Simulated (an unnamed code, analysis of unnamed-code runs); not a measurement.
## Charge state +3 of W_Na in Na2WO4 (Fd-3m)

One charge state (+3) of a antisite in Na2WO4 (Fd-3m), run in a cell of 56 host atoms with 1 Na taken out and 1 W put in.

Calculated with the unnamed code; plane-wave PAW DFT, PBEsol; relaxation and single points of a defect supercell at fixed charge in a uniform background.

## Step 1: The structure

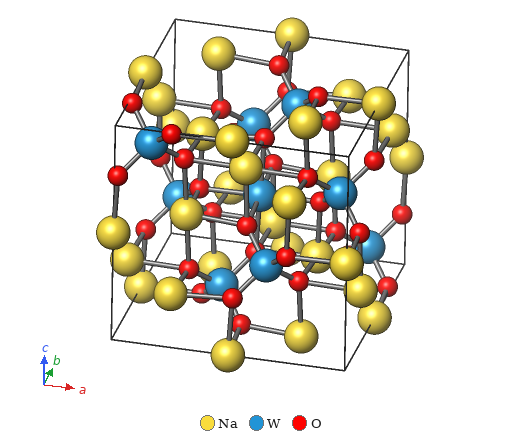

The cell as given, slightly off an axis (sodium yellow, tungsten blue, oxygen red). Some periodic images of atoms are drawn too.

The cell holds 56 atoms: 15 Na, 9 W and 32 O. Cell: a = 9.109 Å, b = 9.109 Å, c = 9.109 Å, α = 90.0°, β = 90.0°, γ = 90.0°. It derives from Na2WO4 (space group Fd-3m). Nearest the centre at fractional (0.875, 0.375, 0.625): W11 at 0.00 Å, O55 at 2.39 Å, O28 at 2.39 Å, O29 at 2.39 Å, O47 at 2.39 Å, O43 at 2.39 Å, O39 at 2.39 Å, Na3 at 3.22 Å. The cell carries charge +3.

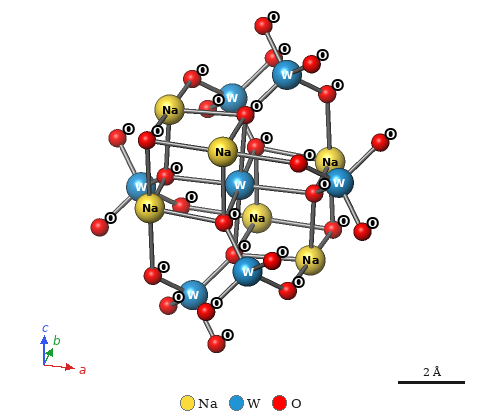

The atoms within 5 Å of the centre.

Screening for the image-charge correction: ε∞ = 2.86, ε0 = 6.10, from a response run on this crystal (DFPT, PBEsol) at that run's own cell.

The cell's shortest repeat is 9.1 Å.

## Step 2: Geometry, PBEsol

Each atom starts 0.05 Å or so off its site in a random direction: a symmetric start keeps its symmetry, and would miss off-centre moves and Jahn–Teller distortions. Forces are taken at the zone centre alone. The cell holds 3 electrons fewer than the neutral one, with a uniform background that keeps it neutral on the whole.

qp3.relax_smeared/input.yaml reads:

```yaml
crystal:
  lattice:
    - [9.10882359, 0.0, 0.0]
    - [0.0, 9.10882359, 0.0]
    - [0.0, 0.0, 9.10882359]
  atoms:
    - { symbol: Na, position: [0.125, 0.375, 0.375] }
    - { symbol: Na, position: [0.125, 0.875, 0.875] }
    - { symbol: Na, position: [0.625, 0.375, 0.875] }
    - { symbol: Na, position: [0.625, 0.875, 0.375] }
    - { symbol: Na, position: [0.375, 0.125, 0.375] }
    - { symbol: Na, position: [0.375, 0.625, 0.875] }
    - { symbol: Na, position: [0.875, 0.125, 0.875] }
    - { symbol: Na, position: [0.875, 0.625, 0.375] }
    - { symbol: Na, position: [0.375, 0.375, 0.125] }
    - { symbol: Na, position: [0.375, 0.875, 0.625] }
    - { symbol: W, position: [0.875, 0.375, 0.625] }
    - { symbol: Na, position: [0.875, 0.875, 0.125] }
    - { symbol: Na, position: [0.125, 0.125, 0.125] }
    - { symbol: Na, position: [0.125, 0.625, 0.625] }
    - { symbol: Na, position: [0.625, 0.125, 0.625] }
    - { symbol: Na, position: [0.625, 0.625, 0.125] }
    - { symbol: W, position: [0.25, 0.25, 0.75] }
    - { symbol: W, position: [0.25, 0.75, 0.25] }
    - { symbol: W, position: [0.75, 0.25, 0.25] }
    - { symbol: W, position: [0.75, 0.75, 0.75] }
    - { symbol: W, position: [0.0, 0.0, 0.5] }
    - { symbol: W, position: [0.0, 0.5, 0.0] }
    - { symbol: W, position: [0.5, 0.0, 0.0] }
    - { symbol: W, position: [0.5, 0.5, 0.5] }
    - { symbol: O, position: [0.36327612, 0.13672388, 0.63672388] }
    - { symbol: O, position: [0.36327612, 0.63672388, 0.13672388] }
    - { symbol: O, position: [0.86327612, 0.13672388, 0.13672388] }
    - { symbol: O, position: [0.86327612, 0.63672388, 0.63672388] }
    - { symbol: O, position: [0.13672388, 0.36327612, 0.63672388] }
    - { symbol: O, position: [0.13672388, 0.86327612, 0.13672388] }
    - { symbol: O, position: [0.63672388, 0.36327612, 0.13672388] }
    - { symbol: O, position: [0.63672388, 0.86327612, 0.63672388] }
    - { symbol: O, position: [0.13672388, 0.13672388, 0.86327612] }
    - { symbol: O, position: [0.13672388, 0.63672388, 0.36327612] }
    - { symbol: O, position: [0.63672388, 0.13672388, 0.36327612] }
    - { symbol: O, position: [0.63672388, 0.63672388, 0.86327612] }
    - { symbol: O, position: [0.36327612, 0.36327612, 0.86327612] }
    - { symbol: O, position: [0.36327612, 0.86327612, 0.36327612] }
    - { symbol: O, position: [0.86327612, 0.36327612, 0.36327612] }
    - { symbol: O, position: [0.86327612, 0.86327612, 0.86327612] }
    - { symbol: O, position: [0.38672388, 0.11327612, 0.11327612] }
    - { symbol: O, position: [0.38672388, 0.61327612, 0.61327612] }
    - { symbol: O, position: [0.88672388, 0.11327612, 0.61327612] }
    - { symbol: O, position: [0.88672388, 0.61327612, 0.11327612] }
    - { symbol: O, position: [0.11327612, 0.38672388, 0.11327612] }
    - { symbol: O, position: [0.11327612, 0.88672388, 0.61327612] }
    - { symbol: O, position: [0.61327612, 0.38672388, 0.61327612] }
    - { symbol: O, position: [0.61327612, 0.88672388, 0.11327612] }
    - { symbol: O, position: [0.11327612, 0.11327612, 0.38672388] }
    - { symbol: O, position: [0.11327612, 0.61327612, 0.88672388] }
    - { symbol: O, position: [0.61327612, 0.11327612, 0.88672388] }
    - { symbol: O, position: [0.61327612, 0.61327612, 0.38672388] }
    - { symbol: O, position: [0.38672388, 0.38672388, 0.38672388] }
    - { symbol: O, position: [0.38672388, 0.88672388, 0.88672388] }
    - { symbol: O, position: [0.88672388, 0.38672388, 0.88672388] }
    - { symbol: O, position: [0.88672388, 0.88672388, 0.38672388] }
  host:
    repeats: [1, 1, 1]
    atoms:
      - { symbol: Na, position: [0.125, 0.375, 0.375] }
      - { symbol: Na, position: [0.125, 0.875, 0.875] }
      # ... 54 more atoms of the perfect host
total_charge: 3
basis:
  ecutwfc: 420
  xc_grid: 2
hamiltonian:
  xc: pbesol
  pseudopotentials: { kind: paw, paw: { folder: soft_1 }, xc_functional: pbe }
kpoints:
  mp_grid: { grid: [1, 1, 1] }
scf:
  occupations: { method: fermi_dirac, width: 0.01 }
  max_iter: 60
output:
  forces: true
  charged_corrections:
    epsilon: 2.86
    static_epsilon: 6.1
    defect_position: [0.875, 0.375, 0.625]
relax:
  f_tol: 0.01
  max_steps: 80
  random_displacement: { amplitude: 0.05, seed: 37 }
checkpoint:
  write: "../qp3.relax_smeared.run"
  compress: false
  write_wavefunctions: true
  write_every: 100000
```

On the command line:

```bash
dft run input.yaml --threads 4 --pin off --max-ram 11304MiB --backend cpu --events-out ev --progress --plain --runs-dir out
```

Numbers of over 12 decimals in the logs are rounded to 6 here.

The program printed:

```text
[... repeated set-up lines and file paths are left out, and long positions are rounded to six places ...]
Engine: dft, aarch64-unknown-linux-gnu
Pseudopotentials: kind: paw
Pseudopotential: Na, paw, valence charge 9, recommended cutoff 420 eV (normal), soft_1/Na.paw
Pseudopotential: W, paw, valence charge 14, recommended cutoff 420 eV (normal), soft_1/W.paw
Pseudopotential: O, paw, valence charge 6, recommended cutoff 420 eV (normal), soft_1/O.paw
Functional definition: PBEsol
  exchange = pbesol_x
  correlation = pbesol_c
Crystal: 56 atoms, lattice volume = 755.765 Å³
Basis set: ecut = 420 eV, 14771 PW (Γ), exchange–correlation on 128×128×128 points (8 copies of the dense FFT grid, shifted against one another)
Bands: 281, of which v1, the nominal top of the filled ones, is band 225 counted from 1 (224 counted from 0)
Symmetry: 1 space group operations
k-points: 1
Non-local potential: Na, projectors of the file, l = 0: 3, l = 1: 2, l = 2: 1
Non-local potential: W, projectors of the file, l = 0: 3, l = 1: 2, l = 2: 2, l = 3: 1
Non-local potential: O, projectors of the file, l = 0: 2, l = 1: 2, l = 2: 1
PAW form: soft (Blöchl's): semilocal exchange-correlation on the pseudo side does not see the compensation charge
PAW frozen core: Na, regenerated for the run's functional, and the local potential with it (the file was generated under x = pbe(κ = 0.804, μ = 0.219515), c = pbe(β = 0.066725))
PAW frozen core: W, regenerated for the run's functional, and the local potential with it (the file was generated under x = pbe(κ = 0.804, μ = 0.219515), c = pbe(β = 0.066725))
PAW frozen core: O, regenerated for the run's functional, and the local potential with it (the file was generated under x = pbe(κ = 0.804, μ = 0.219515), c = pbe(β = 0.066725))
PAW one-centre angular grid: Na, 110 points (default); XC on 64 Gauss nodes
PAW one-centre angular grid: W, 590 points (default); XC on 64 Gauss nodes
PAW one-centre angular grid: O, 110 points (default); XC on 64 Gauss nodes
Initial density: superposition of atomic densities (chi_scale 0.1, normalization cell, long waves kept (reshape's long-wave potential 0.26 eV rms))
Initial wavefunctions: pseudopotential atomic-orbital guess
Functional: x = pbesol(κ = 0.804, μ = 0.123457), c = pbesol(β = 0.046)
SCF iter   1: F=—  HF=-132503.085869 eV  |F-HF|=—  |Δ(HF+E_count)|=         —  Δρ=1.17e-1  dr2=1.63e2  ethr=3.10e-3  ⟨swp⟩=6.0  Hψ=950  notcnv=0
preconditioner: auto → Resta (q_TF=auto, 2.502 Å⁻¹)  ε∞=4.0  [insulator: Δε(μ)=0.642 eV  Ē_g=12.587 eV  σ=0.010 eV  W_gap=1.00  n_scr=202 (ndim 8)  ℏωp=21.7 eV  f_vac=0.000  D(μ)=0.00/eV (n_scr^D=0)  ε∞_Penn≈4.0]
SCF iter   2: F=—  HF=-132466.341331 eV  |F-HF|=—  |Δ(HF+E_count)|=    3.67e1  Δρ=5.06e-2  dr2=4.27e1  ethr=3.10e-3  ⟨swp⟩=3.0  Hψ=546  notcnv=0  defer=51
SCF iter   3: F=—  HF=-132455.463496 eV  |F-HF|=—  |Δ(HF+E_count)|=    1.09e1  Δρ=2.89e-2  dr2=4.32e0  ethr=3.10e-3  ⟨swp⟩=3.0  Hψ=510  notcnv=0  defer=48
SCF iter   4: F=—  HF=-132454.914217 eV  |F-HF|=—  |Δ(HF+E_count)|=   5.49e-1  Δρ=1.99e-2  dr2=1.87e0  ethr=9.61e-4  ⟨swp⟩=2.0  Hψ=554  notcnv=0  defer=51
SCF iter   5: F=—  HF=-132454.461897 eV  |F-HF|=—  |Δ(HF+E_count)|=   4.52e-1  Δρ=1.41e-2  dr2=2.15e0  ethr=4.16e-4  ⟨swp⟩=2.0  Hψ=460  notcnv=0  defer=51
SCF iter   6: F=—  HF=-132454.364530 eV  |F-HF|=—  |Δ(HF+E_count)|=   9.74e-2  Δρ=6.99e-3  dr2=2.62e-1  ethr=4.16e-4  ⟨swp⟩=2.0  Hψ=330  notcnv=0  defer=48
SCF iter   7: F=—  HF=-132454.586386 eV  |F-HF|=—  |Δ(HF+E_count)|=   2.22e-1  Δρ=2.60e-2  dr2=3.29e0  ethr=5.81e-5  ⟨swp⟩=3.0  Hψ=467  notcnv=0  defer=48  recentre
SCF iter   8: F=—  HF=-132454.359744 eV  |F-HF|=—  |Δ(HF+E_count)|=   2.27e-1  Δρ=9.47e-3  dr2=4.36e-1  ethr=5.81e-5  ⟨swp⟩=2.0  Hψ=463  notcnv=0  defer=48
SCF iter   9: F=—  HF=-132454.376419 eV  |F-HF|=—  |Δ(HF+E_count)|=   1.67e-2  Δρ=9.73e-3  dr2=5.34e-1  ethr=5.81e-5  ⟨swp⟩=2.0  Hψ=437  notcnv=0  defer=48
SCF iter  10: F=—  HF=-132454.366060 eV  |F-HF|=—  |Δ(HF+E_count)|=   1.04e-2  Δρ=8.30e-3  dr2=3.57e-1  ethr=5.81e-5  ⟨swp⟩=1.0  Hψ=233  notcnv=0  defer=48
SCF iter  11: F=—  HF=-132454.357099 eV  |F-HF|=—  |Δ(HF+E_count)|=   8.96e-3  Δρ=8.32e-3  dr2=2.74e-1  ethr=5.81e-5  ⟨swp⟩=2.0  Hψ=239  notcnv=0  defer=48
SCF iter  12: F=—  HF=-132454.350756 eV  |F-HF|=—  |Δ(HF+E_count)|=   6.34e-3  Δρ=1.09e-3  dr2=1.12e-2  ethr=5.81e-5  ⟨swp⟩=1.0  Hψ=324  notcnv=0  defer=48
SCF iter  13: F=—  HF=-132454.350663 eV  |F-HF|=—  |Δ(HF+E_count)|=   9.29e-5  Δρ=9.79e-4  dr2=8.09e-3  ethr=2.49e-6  ⟨swp⟩=1.0  Hψ=233  notcnv=0  defer=48
SCF iter  14: F=—  HF=-132454.350746 eV  |F-HF|=—  |Δ(HF+E_count)|=   8.33e-5  Δρ=1.68e-3  dr2=1.24e-2  ethr=1.80e-6  ⟨swp⟩=1.0  Hψ=233  notcnv=0  defer=48
SCF iter  15: F=—  HF=-132454.350485 eV  |F-HF|=—  |Δ(HF+E_count)|=   2.61e-4  Δρ=7.83e-4  dr2=2.96e-3  ethr=1.80e-6  ⟨swp⟩=1.0  Hψ=233  notcnv=0  defer=48
SCF iter  16: F=—  HF=-132454.350520 eV  |F-HF|=—  |Δ(HF+E_count)|=   3.53e-5  Δρ=1.22e-3  dr2=5.79e-3  ethr=6.57e-7  ⟨swp⟩=1.0  Hψ=233  notcnv=0  defer=48
SCF iter  17: F=—  HF=-132454.350415 eV  |F-HF|=—  |Δ(HF+E_count)|=   1.05e-4  Δρ=8.27e-4  dr2=2.66e-3  ethr=6.57e-7  ⟨swp⟩=1.0  Hψ=233  notcnv=0  defer=48
SCF iter  18: F=—  HF=-132454.350332 eV  |F-HF|=—  |Δ(HF+E_count)|=   8.31e-5  Δρ=2.66e-4  dr2=2.92e-4  ethr=5.92e-7  ⟨swp⟩=1.0  Hψ=233  notcnv=0  defer=48
SCF iter  19: F=—  HF=-132454.359047 eV  |F-HF|=—  |Δ(HF+E_count)|=   8.71e-3  Δρ=6.51e-5  dr2=1.81e-5  ethr=6.49e-8  ⟨swp⟩=2.0  Hψ=448  notcnv=0  defer=48
SCF iter  20: F=—  HF=-132454.359047 eV  |F-HF|=—  |Δ(HF+E_count)|=   4.61e-7  Δρ=5.78e-5  dr2=1.32e-5  ethr=4.03e-9  ⟨swp⟩=1.0  Hψ=233  notcnv=0  defer=48
SCF iter  21: F=—  HF=-132454.359048 eV  |F-HF|=—  |Δ(HF+E_count)|=   1.23e-6  Δρ=9.57e-5  dr2=3.35e-5  ethr=2.94e-9  ⟨swp⟩=1.0  Hψ=233  notcnv=0  defer=48  recentre
SCF iter  22: F=—  HF=-132454.359047 eV  |F-HF|=—  |Δ(HF+E_count)|=   1.08e-6  Δρ=2.63e-5  dr2=3.19e-6  ethr=2.94e-9  ⟨swp⟩=1.0  Hψ=233  notcnv=0  defer=48
SCF iter  23: F=-132454.359047 eV  HF=-132454.359048 eV  |F-HF|=4.27e-7  |Δ(HF+E_count)|=   1.26e-7  Δρ=1.60e-5  dr2=1.23e-6  ethr=5.56e-10  ⟨swp⟩=3.0  Hψ=710  notcnv=0
SCF 1 converged in 23 iterations: F = -132454.359047 eV  dr2 = 1.23e-6
  greatest PAW one-centre occupation: 1.000 electrons in one spin orbital (limit 2), on the W atom at site 22 (counted from 0), in its partial waves of l = 0
relax step   1: F+E_penalty+E_count = -132454.35904712 eV  Δ(F+E_penalty+E_count) = +0.000e0 eV  max|allowed force component| = 5.290e0 eV/Å  Δτ_max = 0.0000 Å  (23 SCF iters, dr2 threshold 2.50e-6 eV, accepted)
[...]
SCF iter  17: F=—  HF=-132461.309545 eV  |F-HF|=—  |Δ(HF+E_count)|=   6.37e-8  Δρ=1.19e-5  dr2=1.56e-6  ethr=4.68e-10  ⟨swp⟩=1.0  Hψ=233  notcnv=0  defer=48
SCF iter  18: F=—  HF=-132461.309545 eV  |F-HF|=—  |Δ(HF+E_count)|=   1.80e-8  Δρ=1.53e-5  dr2=1.93e-6  ethr=3.46e-10  ⟨swp⟩=1.0  Hψ=233  notcnv=0  defer=48
SCF iter  19: F=—  HF=-132461.309545 eV  |F-HF|=—  |Δ(HF+E_count)|=   8.52e-8  Δρ=1.22e-5  dr2=1.19e-6  ethr=3.46e-10  ⟨swp⟩=2.0  Hψ=234  notcnv=0  defer=48
SCF iter  20: F=—  HF=-132461.309545 eV  |F-HF|=—  |Δ(HF+E_count)|=   7.27e-8  Δρ=1.01e-5  dr2=7.50e-7  ethr=2.64e-10  ⟨swp⟩=2.0  Hψ=234  notcnv=0  defer=48
SCF iter  21: F=—  HF=-132461.309545 eV  |F-HF|=—  |Δ(HF+E_count)|=   3.13e-8  Δρ=7.89e-6  dr2=5.64e-7  ethr=1.67e-10  ⟨swp⟩=1.0  Hψ=233  notcnv=0  defer=48
SCF iter  22: F=—  HF=-132461.309545 eV  |F-HF|=—  |Δ(HF+E_count)|=   6.61e-9  Δρ=7.12e-6  dr2=4.87e-7  ethr=1.25e-10  ⟨swp⟩=2.0  Hψ=234  notcnv=0  defer=48
SCF iter  23: F=—  HF=-132461.309545 eV  |F-HF|=—  |Δ(HF+E_count)|=   5.97e-9  Δρ=5.47e-6  dr2=3.52e-7  ethr=1.08e-10  ⟨swp⟩=1.0  Hψ=233  notcnv=0  defer=48
SCF iter  24: F=—  HF=-132461.309545 eV  |F-HF|=—  |Δ(HF+E_count)|=   5.03e-9  Δρ=4.71e-6  dr2=2.98e-7  ethr=7.83e-11  ⟨swp⟩=1.0  Hψ=233  notcnv=0  defer=48
SCF iter  25: F=—  HF=-132461.309545 eV  |F-HF|=—  |Δ(HF+E_count)|=   5.65e-9  Δρ=4.90e-6  dr2=2.93e-7  ethr=6.62e-11  ⟨swp⟩=1.0  Hψ=233  notcnv=0  defer=48
SCF iter  26: F=—  HF=-132461.309545 eV  |F-HF|=—  |Δ(HF+E_count)|=   9.02e-9  Δρ=4.18e-6  dr2=2.44e-7  ethr=6.51e-11  ⟨swp⟩=1.0  Hψ=233  notcnv=0  defer=48
SCF iter  27: F=—  HF=-132461.309545 eV  |F-HF|=—  |Δ(HF+E_count)|=   2.33e-9  Δρ=4.03e-6  dr2=2.29e-7  ethr=5.43e-11  ⟨swp⟩=1.0  Hψ=233  notcnv=0  defer=48
SCF iter  28: F=—  HF=-132461.309545 eV  |F-HF|=—  |Δ(HF+E_count)|=   1.14e-9  Δρ=4.22e-6  dr2=2.29e-7  ethr=5.08e-11  ⟨swp⟩=1.0  Hψ=233  notcnv=0  defer=48
SCF iter  29: F=—  HF=-132461.309545 eV  |F-HF|=—  |Δ(HF+E_count)|=   1.31e-9  Δρ=3.53e-6  dr2=1.88e-7  ethr=5.08e-11  ⟨swp⟩=1.0  Hψ=233  notcnv=0  defer=48
SCF iter  30: F=—  HF=-132461.309545 eV  |F-HF|=—  |Δ(HF+E_count)|=   2.68e-9  Δρ=4.57e-6  dr2=2.18e-7  ethr=4.18e-11  ⟨swp⟩=1.0  Hψ=233  notcnv=0  defer=48
SCF iter  31: F=—  HF=-132461.309545 eV  |F-HF|=—  |Δ(HF+E_count)|=   4.48e-9  Δρ=3.34e-6  dr2=1.62e-7  ethr=4.18e-11  ⟨swp⟩=1.0  Hψ=233  notcnv=0  defer=48
SCF iter  32: F=—  HF=-132461.309545 eV  |F-HF|=—  |Δ(HF+E_count)|=   3.35e-9  Δρ=2.81e-6  dr2=1.37e-7  ethr=3.60e-11  ⟨swp⟩=1.0  Hψ=233  notcnv=0  defer=48
SCF iter  33: F=—  HF=-132461.309545 eV  |F-HF|=—  |Δ(HF+E_count)|=   1.83e-9  Δρ=2.63e-6  dr2=1.28e-7  ethr=3.04e-11  ⟨swp⟩=1.0  Hψ=233  notcnv=0  defer=48
SCF iter  34: F=—  HF=-132461.309545 eV  |F-HF|=—  |Δ(HF+E_count)|=   1.60e-9  Δρ=3.00e-6  dr2=1.33e-7  ethr=2.83e-11  ⟨swp⟩=1.0  Hψ=233  notcnv=0  defer=48
SCF iter  35: F=—  HF=-132461.309545 eV  |F-HF|=—  |Δ(HF+E_count)|=   1.89e-9  Δρ=2.41e-6  dr2=1.11e-7  ethr=2.83e-11  ⟨swp⟩=1.0  Hψ=233  notcnv=0  defer=48
SCF iter  36: F=—  HF=-132461.309545 eV  |F-HF|=—  |Δ(HF+E_count)|=  5.53e-10  Δρ=2.37e-6  dr2=1.05e-7  ethr=2.22e-11  ⟨swp⟩=2.0  Hψ=504  notcnv=0
SCF iter  37: F=—  HF=-132461.309545 eV  |F-HF|=—  |Δ(HF+E_count)|=  6.11e-10  Δρ=2.57e-6  dr2=1.03e-7  ethr=2.22e-11  ⟨swp⟩=2.0  Hψ=512  notcnv=0
SCF iter  38: F=-132461.309545 eV  HF=-132461.309545 eV  |F-HF|=7.65e-8  |Δ(HF+E_count)|=  8.73e-11  Δρ=1.92e-6  dr2=8.30e-8  ethr=2.22e-11  ⟨swp⟩=1.0  Hψ=518  notcnv=0
SCF 7 converged in 38 iterations: F = -132461.309545 eV  dr2 = 8.30e-8
relax step   7: F+E_penalty+E_count = -132461.30954476 eV  Δ(F+E_penalty+E_count) = -1.299e-4 eV  max|allowed force component| = 1.305e-3 eV/Å  Δτ_max = 0.0025 Å  (38 SCF iters, accepted)
NSCF: frozen V_eff on 1 k-points
the band table was solved once a step of the walk had ended and its energy, with any forces and stress, was formed, with the checks that follow a solve (1025 applications of the Hamiltonian). They found nothing against the state; [...]
SCF converged after 38 iterations
Free energy (F): -132461.309545 eV
Harris-Foulkes:  -132461.309545 eV  (|F-HF|=7.65e-8)
Internal energy: -132461.280448 eV  (E = F + TS)
E sigma→0 (E₀):  -132461.294996 eV
Entropy (-TS):   -0.029097 eV (-0.520 meV/atom)
Fermi energy:    7.768778 eV
--- Per-component energies (eV) ---
  E_band       = -5855.734642
  E_kinetic    = 10784.075035
  E_local      = -42071.568901  (includes V_loc(G=0)·N_el)
  E_nonlocal   = 5664.606744
  E_hartree    = 14851.245020
  E_xc         = -5152.478368
  E_vxc        = -5621.956280  (∫ρ·V_xc dr)
  E_paw        = -85323.936847  (= ΣΔE_a)
  E_vpaw       = -4313.400797  (= ΣTr[D̂ρ^β])
  E_aug_tail   = 0.026408  (compensation charges beyond the density's cutoff)
  E_ewald      = -31217.195880
  E_core_change = 3.946340  (= ΣΔE_core)
  E_smearing   = -0.029097  (= −TS)
  E_closure    = 0.000000  (closes the sum)
  E_deformation_potential = 43.408714  (in the stress; not in F)
  Σ components = -132461.309545   (vs F -132461.309545, Δ=0.00e0)
--- Forces (eV/Å), atoms counted from 1 ---
  atom   1  Na     0.00024999     0.00024315     0.00020673
  atom   2  Na     0.00050228    -0.00015700     0.00016789
  atom   3  Na     0.00012205    -0.00012960    -0.00050429
  [... 3 atoms left out ...]
  atom   7  Na    -0.00040343    -0.00005226    -0.00029350
  [... 3 atoms left out ...]
  atom  11  W     -0.00061447    -0.00008180     0.00040448
  [... 2 atoms left out ...]
  atom  14  Na    -0.00026951    -0.00018310    -0.00025490
  [... 13 atoms left out ...]
  atom  28  O     -0.00048384     0.00058803     0.00028652
  atom  29  O      0.00017266    -0.00032376     0.00037945
  [... 9 atoms left out ...]
  atom  39  O     -0.00023194     0.00007801    -0.00057227
  [... 3 atoms left out ...]
  atom  43  O      0.00030953    -0.00030192     0.00004194
  [... 3 atoms left out ...]
  atom  47  O     -0.00010214     0.00056360    -0.00073144
  [... 7 atoms left out ...]
  atom  55  O      0.00017333     0.00013697    -0.00002599
  [... 1 atom left out ...]
  max |Σ_I F_I| component: 4.95e-5 eV/Å
--- Charged-cell corrections in eV (Makov–Payne, q = +3.000 e, ε = 6.100) ---
  F (periodic)     = -132461.309545  (uncorrected; the corrections below are reported, never added to it)
  E_corr1          = +3.308850  (monopole, q²α_M/2εL)
  F Makov-Payne    = -132458.000695  (F + E_corr1; no measured alignment; for a localised charge, not one spread in a band: unchecked)
  no potential alignment in this run, which stands beside a crystal: run the host's input off dft write-host-input, and read the two finished runs by dft place-levels (neither reads a slab, a wire or a sheet, whose cell leaves a vacuum)
--- Band table (eV) ---
  k-point 0: bands = ["-68.4604", "-68.4602", "-68.4600", "-68.4600", [... 273 left out ...] "14.3787", "14.3789", "14.4766", "14.4863"]
--- Relaxed structure (7 steps of the walk, 7 accepted, 0 SCFs on fresh bases) ---
  F+E_penalty+E_count = -132461.30954476 eV   max|allowed force component| = 1.305e-3 eV/Å
  atoms:
    - { symbol: Na, position: [0.133653, 0.382600, 0.366181] }
    - { symbol: Na, position: [0.130698, 0.875488, 0.881178] }
    - { symbol: Na, position: [0.615734, 0.368360, 0.884172] }
    [... 3 atoms left out ...]
    - { symbol: Na, position: [0.867586, 0.116516, 0.884155] }
    [... 3 atoms left out ...]
    - { symbol: W, position: [0.874695, 0.375473, 0.625174] }
    [... 2 atoms left out ...]
    - { symbol: Na, position: [0.133690, 0.634460, 0.618054] }
    [... 13 atoms left out ...]
    - { symbol: O, position: [0.863469, 0.597074, 0.636421] }
    - { symbol: O, position: [0.096297, 0.364252, 0.636405] }
    [... 9 atoms left out ...]
    - { symbol: O, position: [0.863444, 0.364224, 0.403562] }
    [... 3 atoms left out ...]
    - { symbol: O, position: [0.885925, 0.153870, 0.613920] }
    [... 3 atoms left out ...]
    - { symbol: O, position: [0.653088, 0.386702, 0.613945] }
    [... 7 atoms left out ...]
    - { symbol: O, position: [0.885952, 0.386724, 0.846794] }
    [... 1 atom left out ...]
```

Wall time 76 s (4 threads of Arm Neoverse V1, shared host); peak memory 0.97 GiB.

[end of part 1 of 2]

[Logs are printed without paths, hosts, clocks, repeated set-up lines and the standing remarks that a program may print on its own settings, such as how far it seeks lower states.]

[Hosts, paths, dates, database ids (printed as entryN), source tags and the programs' standing remarks are cut or masked in the printed files.]

[A defect's name tells the site on which it was built; relaxed atoms can leave that site.]

[For some hosts the program warned that the k-mesh of the response run may be too coarse for force constants and the static dielectric constant; such warnings are not shown here.]
